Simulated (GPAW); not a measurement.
# N K-edge XANES of SrN2 (I4/mmm), part 2 of 3

Aim: the near-edge shape at the N K edge of SrN2 (I4/mmm), and what the core hole does to it.

GPAW 26.7.0; X-ray absorption from dipole matrix elements to empty bands, plane-wave PAW LDA.

So far. Step 2 (The field without a hole): The mesh shows no gap, so the system is treated as a metal and the core electron is put at the Fermi level (neutral cell). Step 3 (Spectrum without a core hole, N atom 2): Main maxima below 24 eV (height): 0.6 eV (3.58), 6.2 eV (2.21), 11.6 eV (0.77) and 16.2 eV (1.29). A K edge sees empty p states on the absorber.

### Step 5. Spectrum with XCH, N atom 2

The holes are 6.3 Å apart. In GPAW the data set carries the hole's charge, so charge=0 means a charged cell and charge=-1 a neutral one. The excited electron is kept in the cell, where it fills the lowest empty states and screens the hole. After the field has converged, empty bands are computed with the density fixed and the dipole matrix elements are summed.

The input, xas.py:

```python
import numpy as np
from ase import Atoms
from ase.parallel import parprint, paropen
from gpaw import GPAW, PW, FermiDirac, Mixer, MixerDif, setup_paths
from gpaw.test import gen
setup_paths.insert(0, '.')
gen('N', name='fch1s', xcname='LDA', corehole=(1, 0, 1), write_xml=True)
from gpaw.mpi import world
world.barrier()

atoms = Atoms('Sr5N10',
    cell=[[0, 0, -6.2826],
     [1.90595, 5.71785, -3.1413],
     [5.71785, -1.90595, -3.1413]],
    scaled_positions=[[0, 0, 0],
     [0.2, 0.4, 0.2],
     [0.6, 0.2, 0.6],
     [0.4, 0.8, 0.4],
     [0.8, 0.6, 0.8],
     [0.4024, 0, 0],
     [0.6024, 0.4, 0.2],
     [0.0024, 0.2, 0.6],
     [0.8024, 0.8, 0.4],
     [0.2024, 0.6, 0.8],
     [0.5976, 0, 0],
     [0.7976, 0.4, 0.2],
     [0.1976, 0.2, 0.6],
     [0.9976, 0.8, 0.4],
     [0.3976, 0.6, 0.8]],
    pbc=True)
atoms.calc = calc = GPAW(legacy_gpaw=True, mode=PW(500, force_complex_dtype=True), xc='LDA', setups={5: 'fch1s'},
    kpts={'size': (3, 3, 3), 'gamma': True}, occupations=FermiDirac(0.1),
    charge=-1, mixer=Mixer(0.1, 5, 50), maxiter=150,
    convergence={'density': 0.0001, 'eigenstates': 1e-6}, txt='scf.txt')
energy = atoms.get_potential_energy() + calc.get_reference_energy()
ef = calc.get_fermi_level()
out = dict(energy=energy, fermi=ef, forces=atoms.get_forces().tolist())
parprint(f'all-electron energy {energy:.4f} eV, Fermi level {ef:.4f} eV')
ev = np.array([[calc.get_eigenvalues(k, s) for k in range(len(calc.get_ibz_k_points()))] for s in range(calc.get_number_of_spins())])
out['homo'], out['lumo'], out['counts'] = ev[ev < ef].max(), ev[ev > ef].min(), sorted(set((ev < ef).sum((0, 2)).tolist()))
out['filled'] = (ev[:, 0] < ef).sum(1).tolist()

from ase.units import Ha
from gpaw.xas import dipole_matrix_elements
nb = int(calc.get_number_of_electrons() / 2) + 138
top, nb = nb, nb + 8 + nb // 12
nscf = calc.fixed_density(kpts={'size': (4, 4, 4), 'gamma': True}, nbands=nb,
    convergence={'bands': top, 'eigenstates': 5e-3}, maxiter=60, txt='nscf.txt')
cell = atoms.cell.array
ops = [cell.T @ U.T @ np.linalg.inv(cell.T) for U in nscf.wfs.kd.symmetry.op_scc]
E = np.arange(-6, 34, 0.1)
fwhm = np.interp(E, [4, 25], [0.9, 3.5])
Y, X, zero, highest = 0, 0, 1e9, 1e9
for spin in range(nscf.get_number_of_spins()):
    wfs = nscf.wfs
    mine = wfs.bd.get_slice()  # this rank's bands
    A = dipole_matrix_elements(wfs.setups[5])
    eps = np.zeros((wfs.kd.nibzkpts, nb))
    d = np.zeros((3, A.shape[1], wfs.kd.nibzkpts, nb), complex)
    for kpt in wfs.kpt_u:
        if kpt.s == spin and 5 in kpt.P_ani:
            eps[kpt.k, mine] = kpt.eps_n * Ha
            d[:, :, kpt.k, mine] = (kpt.weight * wfs.nspins / 2) ** 0.5 * np.inner(A, kpt.P_ani[5])
    world.sum(eps)
    world.sum(d)
    T = np.einsum('amkn,bmkn->abkn', d, d.conj()).real
    T = sum(np.einsum('ai,ijkn,bj->abkn', R, T, R) for R in ops) / len(ops)
    empty = eps > ef
    zero, highest = min(zero, eps[empty].min()), min(highest, eps[:, top - 1].min())
    lines = [(eps, T, empty)] if spin == 0 else lines + [(eps, T, empty)]
for eps, T, empty in lines:
    f = np.einsum('aakn->akn', T).reshape(3, -1)
    x = eps.ravel() - zero
    w = np.interp(x, E, fwhm) / 2.35482
    g = np.exp(-0.5 * ((E[:, None] - x) / w) ** 2) / (w * (2 * np.pi) ** 0.5)
    Y = Y + (f * empty.ravel()) @ g.T
    X = X + (f * ~empty.ravel()) @ g.T
out.update(E=E.round(2).tolist(), xas=Y.tolist(), xes=X.tolist(), zero=zero, valid=highest - zero, nk=len(eps), nb=nb)
for i in range(0, len(E), 10):
    parprint(f'{E[i]:7.2f}', *(f'{v:10.3e}' for v in Y[:, i]))
import json
with paropen('out.json', 'w') as f:
    json.dump(out, f)
```

Launch:

```sh
OMP_NUM_THREADS=1 mpirun -n 4 gpaw python xas.py
```

Numbers of over 12 decimals in the logs are rounded to 6 here.

The program printed:

```text
Input parameters:
  charge: -1
  convergence: {density: 0.0001,
                eigenstates: 1e-06}
  kpts: {gamma: True,
         size: (3, 3, 3)}
  maxiter: 150
  mixer: {backend: pulay,
          beta: 0.1,
          method: separate,
          nmaxold: 5,
          weight: 50}
  mode: {ecut: 500.0,
         force_complex_dtype: True,
         name: pw}
  occupations: {fixmagmom: False,
                name: fermi-dirac,
                width: 0.1}
  setups: {5: fch1s}

Initialize ...

[... PAW data sets ...]

Reference energy: -446275.679506  # eV

Spin-paired calculation

[... convergence settings ...]
Symmetries present (total): 4
  [... symmetry matrices ...]

27 k-points: 3 x 3 x 3 Monkhorst-Pack grid
6 k-points in the irreducible part of the Brillouin zone
       k-points in crystal coordinates                weights
   0:     0.00000000    0.00000000    0.00000000          1/27
   1:     0.00000000    0.33333333    0.00000000          4/27
   2:     0.00000000    0.33333333    0.33333333          4/27
   3:     0.33333333   -0.33333333   -0.33333333          2/27
   4:     0.33333333    0.33333333   -0.33333333          8/27
   5:     0.33333333    0.33333333    0.33333333          8/27

Wave functions: Plane wave expansion
  Cutoff energy: 500.000 eV
  Number of coefficients (min, max): 5772, 5823
  Pulay-stress correction: 0.000000 eV/Ang^3 (de/decut=0.000000)
  Using FFTW library
  Wavefunction extrapolation:
    Improved wavefunction reuse through dual PAW basis

Occupation numbers: Fermi-Dirac:
  width: 0.1000  # eV

Eigensolver
   Davidson(niter=2)

Densities:
  Coarse grid: 36*36*36 grid
  Fine grid: 72*72*72 grid
  Total Charge: 0.000000

Density mixing:
  Method: separate
  Backend: pulay
  Linear mixing parameter: 0.1
  old densities: 5
  Width of damping distribution: 1.1
  Damping of long wavelength oscillations: 50

[... Hamiltonian set-up ...]
Number of atoms: 15
Number of atomic orbitals: 65
Number of bands in calculation: 65
Number of valence electrons: 101
Bands to converge: occupied

... initialized

Initializing position-dependent things.

Density initialized from atomic densities
Creating initial wave functions:
  65 bands from LCAO basis set

       Sr

       N     Sr  N

       N         N Sr
             N         N
             N         N
                 SrN

                   N   Sr

Atomic positions and initial magnetic moments

Positions:
   0 Sr     0.000000    0.000000    0.000000    ( 0.0000,  0.0000,  0.0000)
   1 Sr     1.905950    1.905950   -3.141300    ( 0.0000,  0.0000,  0.0000)
   2 Sr     3.811900    0.000000   -6.282600    ( 0.0000,  0.0000,  0.0000)
   3 Sr     3.811900    3.811900   -6.282600    ( 0.0000,  0.0000,  0.0000)
   4 Sr     5.717850    1.905950   -9.423900    ( 0.0000,  0.0000,  0.0000)
   5 N      0.000000    0.000000   -2.528118    ( 0.0000,  0.0000,  0.0000)
   6 N      1.905950    1.905950   -5.669418    ( 0.0000,  0.0000,  0.0000)
[...]
12 N      3.811900    0.000000   -3.754482    ( 0.0000,  0.0000,  0.0000)
  13 N      3.811900    3.811900  -10.037082    ( 0.0000,  0.0000,  0.0000)
  14 N      5.717850    1.905950   -6.895782    ( 0.0000,  0.0000,  0.0000)

Unit cell:
           periodic     x           y           z      points  spacing
  1. axis:    yes    0.000000    0.000000   -6.282600    36     0.1405
  2. axis:    yes    1.905950    5.717850   -3.141300    36     0.1674
  3. axis:    yes    5.717850   -1.905950   -3.141300    36     0.1674

  Lengths:   6.282600   6.796633   6.796633
  Angles:   77.665731  62.471826  62.471826

Effective grid spacing dv^(1/3) = 0.1698

iter:   1  -135.269417
iter:   2  -127.456498   -0.59  -1.00
iter:   3  -124.355054   -0.55  -1.10
iter:   4  -120.557143   -1.38  -1.16
iter:   5  -119.669853   -1.79  -1.28
iter:   6  -120.878600   -1.16  -1.40
iter:   7  -120.608323   -1.71  -1.46
iter:   8  -120.385745   -2.45  -1.58
iter:   9  -119.845348   -1.92  -1.61
iter:  10  -119.308039   -1.94  -1.67
iter:  11  -119.127077   -2.29  -1.94
iter:  12  -119.116150   -2.57  -2.33
iter:  13  -119.118733c  -3.37  -2.40
iter:  14  -119.109609c  -4.03  -2.50
iter:  15  -119.108851c  -4.86  -2.77
iter:  16  -119.108290c  -4.32  -2.91
iter:  17  -119.108218c  -5.17  -3.21
iter:  18  -119.108211c  -5.93  -3.42
iter:  19  -119.108186c  -5.98  -3.52
iter:  20  -119.108176c  -6.87c -3.66
iter:  21  -119.108175c  -6.21c -3.74
iter:  22  -119.108164c  -7.12c -4.28c

Converged after 22 iterations.

Dipole moment: (0.000000, -0.000000, 0.164063) |e|*Ang

Energy contributions relative to reference atoms: (reference = -446275.679506)

Kinetic:        +70.874120
Potential:      -58.489542
External:        +0.000000
XC:            -128.892433
Entropy (-ST):   -0.297693
Local:           -2.451463
SIC:             +0.000000
--------------------------
Free energy:   -119.257011
Extrapolated:  -119.108164

Showing only first 2 kpts
 Kpt  Band  Eigenvalues  Occupancy
  0    48      6.06014    1.99999
  0    49      6.20567    1.99995
  0    50      6.20567    1.99995
  0    51      7.99228    0.00141

  1    48      6.57417    1.99804
  1    49      6.75994    1.98748
  1    50      7.35165    0.59886
[...]
Fermi level: 7.26665

No gap
No difference between direct/indirect transitions

Forces in eV/Ang:
  0 Sr    0.00000    0.00000    0.58684
  1 Sr   -0.23236   -0.23230   -0.13649
  2 Sr    0.23230   -0.23236   -0.13649
  3 Sr   -0.23230    0.23236   -0.13649
  4 Sr    0.23236    0.23230   -0.13649
  5 N     0.00000   -0.00000    6.53458
  6 N     0.05936    0.11215    0.75221
[...]
12 N     0.09165   -0.00462   -0.72045
 13 N    -0.09165    0.00462   -0.72045
 14 N     0.00462    0.09165   -0.72045
Scalar-relativistic atomic LDA calculation for N (Nitrogen, Z=7)
Core hole in 1s state (1s occupation: 1.0)
300 radial gridpoints.
|------------------------------------------------|
|------------------------------------------------|
[... the atom generator's iteration count ...]

Energy contributions:
-------------------------
Kinetic:      +38.530757
XC:            -4.452581
Potential:    -72.816894
-------------------------
Total:        -38.738717

state      eigenvalue         ekin         rmax
-----------------------------------------------
1s^1.0 :   -16.643762    23.347388        0.145
2s^2.0 :    -1.332146     3.154276        0.915
2p^3.0 :    -0.925852     2.958273        0.782
-----------------------------------------------
(units: Bohr and Hartree)

Generating PAW setup
Kinetic energy of the core from tauc = 23.362075
Cutoffs:
rc(s)=1.140
rc(p)=1.000
rc(d)=1.090
rc(vbar)=1.120
rc(comp)=1.090
rc(nct)=1.140

Kinetic energy of the core states: 23.347388
Charge: 1.0
Core electrons: 1.0
Valence electrons: 5.0
Pseudo-core charge: 0.003881
Shape function alpha=8.417
Pseudo-electron charge 4.904142
state    eigenvalue         norm
--------------------------------
2s(2) :    -1.332146     1.098259
*s    :    -0.332146
2p(3) :    -0.925852     0.901248
*p    :     0.074148
*d    :     0.000000
--------------------------------

Diagonalizing with gridspacing h=0.050

state   all-electron     PAW
-------------------------------
2s:      -1.332146    -1.333594
2p:      -0.925852    -0.929974
*d:                   -0.063788
*f:                   -0.013854
-------------------------------
<dir> UserWarning: Initial realspace grid (35,36,36) inconsistent with symmetries.
  warnings.warn(
<dir> UserWarning: Using symmetrized grid: (36,36,36).

  warnings.warn('Using symmetrized grid: ({},{},{}).\n'.format(*N_c))
<dir> UserWarning: Initial realspace grid (35,36,36) inconsistent with symmetries.
  warnings.warn(
<dir> UserWarning: Initial realspace grid (35,36,36) inconsistent with symmetries.
  warnings.warn(
<dir> UserWarning: Initial realspace grid (35,36,36) inconsistent with symmetries.
  warnings.warn(
<dir> UserWarning: Using symmetrized grid: (36,36,36).

  warnings.warn('Using symmetrized grid: ({},{},{}).\n'.format(*N_c))
<dir> UserWarning: Using symmetrized grid: (36,36,36).

  warnings.warn('Using symmetrized grid: ({},{},{}).\n'.format(*N_c))
<dir> UserWarning: Using symmetrized grid: (36,36,36).

  warnings.warn('Using symmetrized grid: ({},{},{}).\n'.format(*N_c))
all-electron energy -446394.7877 eV, Fermi level 7.2667 eV
[...]
31.00  8.565e-05  8.565e-05  5.122e-05
  32.00  8.481e-05  8.481e-05  5.491e-05
  33.00  8.280e-05  8.280e-05  5.409e-05
```

It took 78 s on 4 MPI ranks of Intel Xeon Platinum 8488C (Sapphire Rapids), shared host; peak memory 0.43 GiB.

The N K spectrum, N atom 2, excited-electron core hole (neutral cell) (energy from the lowest empty level; intensity scaled to a mean of 1 over the first 20 eV; polarised curves are means over the symmetry-equivalent atoms):

| E (eV) | isotropic | ε ⊥ c | ε ∥ c |
| --- | --- | --- | --- |
| -2.0 | 0.00 | 0.00 | 0.00 |
| -0.5 | 0.52 | 0.77 | 0.01 |
| 1.0 | 1.04 | 1.55 | 0.01 |
| 2.5 | 0.14 | 0.18 | 0.05 |
| 4.0 | 0.72 | 0.99 | 0.17 |
| 5.5 | 1.98 | 2.59 | 0.75 |
| 7.0 | 0.83 | 0.66 | 1.16 |
| 8.5 | 0.36 | 0.28 | 0.52 |
| 10.0 | 0.79 | 0.53 | 1.32 |
| 11.5 | 1.28 | 0.63 | 2.57 |
| 13.0 | 1.29 | 0.31 | 3.23 |
| 14.5 | 1.54 | 0.38 | 3.86 |
| 16.0 | 0.98 | 0.64 | 1.64 |
| 17.5 | 0.82 | 0.83 | 0.81 |
| 19.0 | 0.78 | 0.94 | 0.47 |
| 20.5 | 0.64 | 0.71 | 0.49 |
| 22.0 | 0.55 | 0.45 | 0.73 |
| 23.5 | 0.70 | 0.49 | 1.10 |
| 25.0 | 0.83 | 0.64 | 1.21 |
| 26.5 | 0.79 | 0.72 | 0.94 |
| 28.0 | 0.66 | 0.70 | 0.57 |

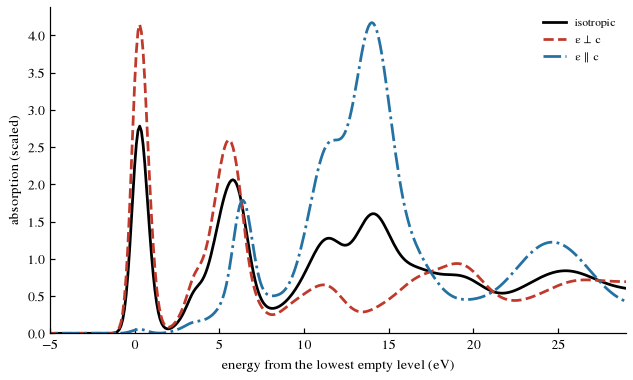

The N K edge, N atom 2, excited-electron core hole (neutral cell): main maxima at 0.3, 5.8 and 14.1 eV.

Main maxima below 24 eV (height): 0.3 eV (2.78), 5.8 eV (2.06), 11.5 eV (1.28) and 14.1 eV (1.61). 

The total-energy difference is 402.44 eV. One term is added: -7.76 eV, since the hole is spin-paired here and a spin-polarised one costs that much less in the free atom (computed apart). The photon energy is then 394.68 eV. The functional leaves an error in such absolute values: in the free atom LDA prices this hole 3.5 eV below PBE (computed apart), and PBE is itself good to a few eV.

### Step 6. Spectrum with HCH, N atom 2

The holes are 6.3 Å apart. The data set carries half a charge, which charge=0 leaves uncompensated but for the background. Half a hole is Slater's transition state, a compromise that weakens the attraction. After the field has converged, empty bands are computed with the density fixed and the dipole matrix elements are summed.

Changed against the first core-hole run: core hole from full to half.

Changes to xas.py since step 5:

```diff
@@ -6,3 +6,3 @@
 setup_paths.insert(0, '.')
-gen('N', name='fch1s', xcname='LDA', corehole=(1, 0, 1), write_xml=True)
+gen('N', name='hch1s', xcname='LDA', corehole=(1, 0, 0.5), write_xml=True)
 from gpaw.mpi import world
@@ -30,5 +30,5 @@
     pbc=True)
-atoms.calc = calc = GPAW(legacy_gpaw=True, mode=PW(500, force_complex_dtype=True), xc='LDA', setups={5: 'fch1s'},
+atoms.calc = calc = GPAW(legacy_gpaw=True, mode=PW(500, force_complex_dtype=True), xc='LDA', setups={5: 'hch1s'},
     kpts={'size': (3, 3, 3), 'gamma': True}, occupations=FermiDirac(0.1),
-    charge=-1, mixer=Mixer(0.1, 5, 50), maxiter=150,
+    charge=0, mixer=Mixer(0.1, 5, 50), maxiter=150,
     convergence={'density': 0.0001, 'eigenstates': 1e-6}, txt='scf.txt')
```

The program printed:

```text
Input parameters:
  convergence: {density: 0.0001,
                eigenstates: 1e-06}
  kpts: {gamma: True,
         size: (3, 3, 3)}
  maxiter: 150
  mixer: {backend: pulay,
          beta: 0.1,
          method: separate,
          nmaxold: 5,
          weight: 50}
  mode: {ecut: 500.0,
         force_complex_dtype: True,
         name: pw}
  occupations: {fixmagmom: False,
                name: fermi-dirac,
[...]
warnings.warn(
<dir> UserWarning: Using symmetrized grid: (36,36,36).

  warnings.warn('Using symmetrized grid: ({},{},{}).\n'.format(*N_c))
<dir> UserWarning: Using symmetrized grid: (36,36,36).

  warnings.warn('Using symmetrized grid: ({},{},{}).\n'.format(*N_c))
all-electron energy -446606.2328 eV, Fermi level 7.1965 eV
[...]
32.00  9.595e-05  9.595e-05  6.717e-05
  33.00  9.499e-05  9.499e-05  6.589e-05
[key lines of the parts left out:]
Converged after 23 iterations.
Dipole moment: (0.000000, -0.000000, 0.072053) |e|*Ang
Free energy:   -113.374470
Fermi level: 7.19647
```

It took 77 s on 4 MPI ranks; peak memory 0.43 GiB; 5.1 min of CPU time.

| E (eV) | first run | this run |
| --- | --- | --- |
| -2.0 | 0.00 | 0.00 |
| -1.0 | 0.03 | 0.01 |
| 0.0 | 2.24 | 2.00 |
| 1.0 | 1.04 | 1.99 |
| 2.0 | 0.06 | 0.08 |
| 3.0 | 0.33 | 0.24 |
| 4.0 | 0.72 | 0.59 |
| 5.0 | 1.56 | 1.16 |
| 6.0 | 2.01 | 2.09 |
| 7.0 | 0.83 | 1.21 |
| 8.0 | 0.34 | 0.40 |
| 9.0 | 0.45 | 0.37 |
| 10.0 | 0.79 | 0.55 |
| 11.0 | 1.21 | 0.85 |
| 12.0 | 1.22 | 0.96 |
| 13.0 | 1.29 | 0.93 |
| 14.0 | 1.60 | 1.29 |
| 15.0 | 1.34 | 1.45 |
| 16.0 | 0.98 | 1.26 |
| 17.0 | 0.86 | 1.05 |
| 18.0 | 0.80 | 0.87 |
| 19.0 | 0.78 | 0.80 |
| 20.0 | 0.71 | 0.74 |
| 21.0 | 0.57 | 0.60 |
| 22.0 | 0.55 | 0.53 |
| 23.0 | 0.63 | 0.57 |
| 24.0 | 0.75 | 0.68 |
| 25.0 | 0.83 | 0.78 |
| 26.0 | 0.83 | 0.82 |
| 27.0 | 0.75 | 0.78 |
| 28.0 | 0.66 | 0.69 |
| 29.0 | 0.60 | 0.62 |

Against the first run the r.m.s. difference is 25 %. The highest intensity below 16 eV goes from 0.3 eV (2.78) to 0.5 eV (3.39).

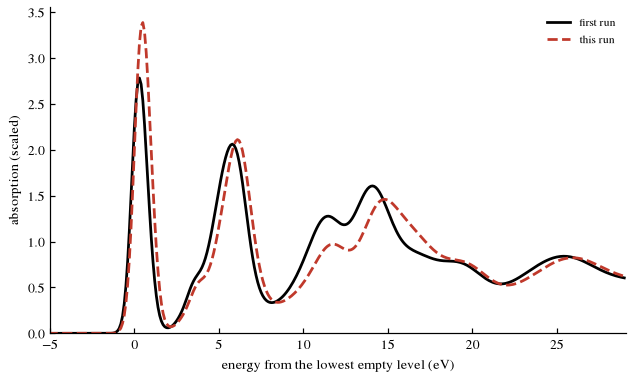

The effect of the change (core hole from full to half).

### Step 7. Reference energy of the supercell

The cell and mesh change for the next run, so it gets a reference energy of its own.

The input, scf.py:

```python
import numpy as np
from ase import Atoms
from ase.parallel import parprint, paropen
from gpaw import GPAW, PW, FermiDirac, Mixer, MixerDif, setup_paths
from gpaw.test import gen
setup_paths.insert(0, '.')
gen('N', name='nch1s', xcname='LDA', corehole=(1, 0, 0), write_xml=True)
from gpaw.mpi import world
world.barrier()

atoms = Atoms('Sr2N4',
    cell=[[-1.90595, 1.90595, 3.1413],
     [1.90595, -1.90595, 3.1413],
     [3.8119, 3.8119, 0]],
    scaled_positions=[[0, 0, 0],
     [0.5, 0.5, 0.5],
     [0.5976, 0.5976, 0],
     [0.0976, 0.0976, 0.5],
     [0.4024, 0.4024, 0],
     [0.9024, 0.9024, 0.5]],
    pbc=True)
atoms.calc = calc = GPAW(legacy_gpaw=True, mode=PW(500, force_complex_dtype=True), xc='LDA', setups={2: 'nch1s'},
    kpts={'size': (4, 4, 3), 'gamma': True}, occupations=FermiDirac(0.1),
    charge=0, mixer=Mixer(0.1, 5, 50), maxiter=150,
    convergence={'density': 0.0001, 'eigenstates': 1e-6}, txt='scf.txt')
energy = atoms.get_potential_energy() + calc.get_reference_energy()
ef = calc.get_fermi_level()
out = dict(energy=energy, fermi=ef, forces=atoms.get_forces().tolist())
parprint(f'all-electron energy {energy:.4f} eV, Fermi level {ef:.4f} eV')
ev = np.array([[calc.get_eigenvalues(k, s) for k in range(len(calc.get_ibz_k_points()))] for s in range(calc.get_number_of_spins())])
out['homo'], out['lumo'], out['counts'] = ev[ev < ef].max(), ev[ev > ef].min(), sorted(set((ev < ef).sum((0, 2)).tolist()))
out['filled'] = (ev[:, 0] < ef).sum(1).tolist()
import json
with paropen('out.json', 'w') as f:
    json.dump(out, f)
```

Launch:

```sh
OMP_NUM_THREADS=1 mpirun -n 4 gpaw python scf.py
```

The program printed:

```text
Input parameters:
  convergence: {density: 0.0001,
                eigenstates: 1e-06}
  kpts: {gamma: True,
         size: (4, 4, 3)}
  maxiter: 150
  mixer: {backend: pulay,
          beta: 0.1,
          method: separate,
          nmaxold: 5,
          weight: 50}
  mode: {ecut: 500.0,
         force_complex_dtype: True,
         name: pw}
  occupations: {fixmagmom: False,
                name: fermi-dirac,
[...]
2s(2) :    -0.676924     1.071713
*s    :     0.323076
2p(3) :    -0.265967     0.952074
*p    :     0.734033
*d    :     0.000000
--------------------------------

Diagonalizing with gridspacing h=0.050

state   all-electron     PAW
-------------------------------
2s:      -0.676924    -0.677975
2p:      -0.265967    -0.268121
*d:                    0.048644
*f:                    0.076426
-------------------------------
all-electron energy -178718.9755 eV, Fermi level 7.2669 eV
[key lines of the parts left out:]
Converged after 20 iterations.
Dipole moment: (-0.000000, -0.000000, -0.000000) |e|*Ang
Free energy:    -42.047561
Fermi level: 7.26692
```

Elapsed: 7.9 s, on 4 MPI ranks; peak memory 0.19 GiB.

(Part 2 of 3 ends here.)

[Banner, clock and machine lines of the logs are left out without a mark of their own.]

[Logs are printed without paths, hosts, clocks, repeated set-up lines and the standing remarks that a program may print on its own settings, such as how far it seeks lower states.]

[Hosts, paths, dates, database ids (printed as entryN), source tags and the programs' standing remarks are cut or masked in the printed files.]

[Lists of maxima count a maximum above −3 eV only where it reaches 4 % of the highest in the window and stands out from its surroundings by 2 % of it (1.5 % where it reaches 55 %); shoulders and weaker maxima are passed over, and of the rest the first, up to two pre-edge ones and the few strongest are named.]
